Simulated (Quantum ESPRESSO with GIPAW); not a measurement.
# Parts of the ¹⁷O shielding in SiO₂

SiO₂ in the orthorhombic space group Ima2. The magnetic shielding tensors come from a GIPAW calculation (PBEsol, Quantum ESPRESSO), after the atoms had been relaxed in the given cell. The method adds up four parts: the currents of the core electrons, of the valence electrons as smooth waves, and two corrections for what these waves miss close to the nucleus, one diamagnetic and one paramagnetic.

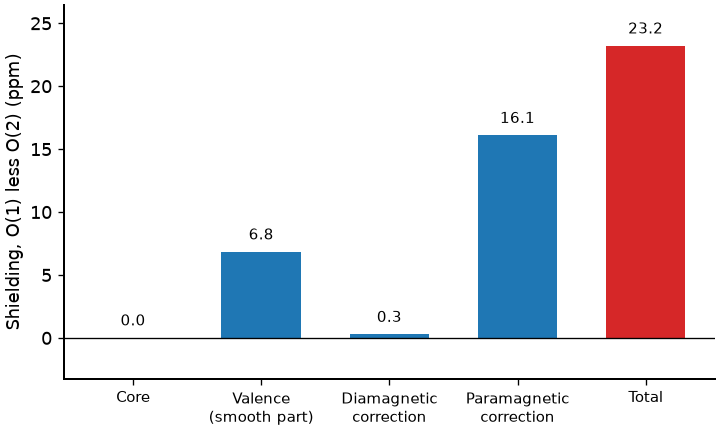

| site | neighbours | core | valence | diamagnetic corr. | paramagnetic corr. | shielding (ppm) |
| --- | --- | --- | --- | --- | --- | --- |
| O(2) | the bridge Si–O–Si (angle 135°) | 270.5 | 57.3 | 18.3 | −149.5 | 196.6 |
| O(3) | the bridge Si–O–Si (angle 137°) | 270.5 | 59.3 | 18.4 | −144.7 | 203.5 |
| O(1) | the bridge Si–O–Si (angle 149°) | 270.5 | 64.1 | 18.6 | −133.4 | 219.8 |

O(1) is shielded by 23.2 ppm more than O(2). Most of this, 16.1 ppm, comes from the paramagnetic correction. The core, though it shields strongly, is taken from the free atom and drops out of the difference. The paramagnetic part depends on how easily the field mixes filled with empty states around the atom, which is where neighbours and bonds tell. This is not the usual form of SiO₂, which has the space group P3₁21.

Wall times in the study that this comes from, which may hold more runs than are used here (PBEsol, SiO2, 12 atoms, k-mesh 4×4×4, cutoff 55 Ry), all on 4 MPI ranks of Arm Neoverse V1, shared host:

| program | run | wall time |
| --- | --- | --- |
| Quantum ESPRESSO's pw.x | SCF | 5.1 min |
| Quantum ESPRESSO's gipaw.x | NMR shieldings | 17 min |

Each time is that of one step. Some steps read the files of earlier runs, which need not all be listed here.

[This study's Quantum ESPRESSO runs used a patched development version (8.0dev).]
